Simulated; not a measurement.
# Simulated emission lines of C₃N₄

C₃N₄ in the hexagonal space group P6̄m2; a = 7.142 Å and c = 3.619 Å. An LDA calculation by the program (a plane-wave cutoff of 420 eV and 6 × 6 × 8 k-points); the density of states was taken on 6 × 6 × 12 k-points. Each emission line was made from the density of states around the emitting atom, broadened by 0.8 eV (Gaussian, full width), by the core hole's lifetime and by 0.03 eV more for each eV of depth, for the lifetime of the hole that is left in the band, without transition matrix elements; energies count from the valence-band top, not from the core level.

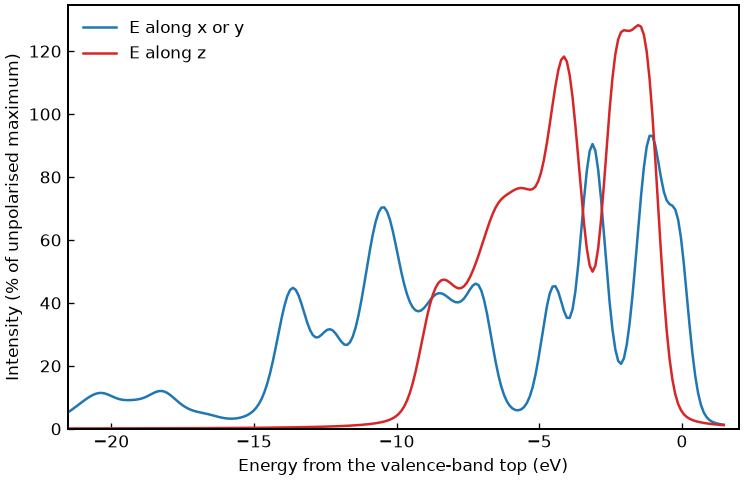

Peaks of over 60 % of a curve's maximum lie at −10.4, −3.1 and −1.1 eV with E along x or y; −4.1, −2.0 and −1.5 eV with E along z. The N K line shows p states of N, and light polarised along an axis picks the p orbitals that point along it. The difference between the curves is the anisotropy of these orbitals in the crystal.

Measured cost: 19 s on 4 threads of Arm Neoverse V1, shared host (SCF and DOS, LDA, C3N4, 14 atoms, k-mesh 6×6×8, cutoff 420 eV, dense mesh 6×6×12).
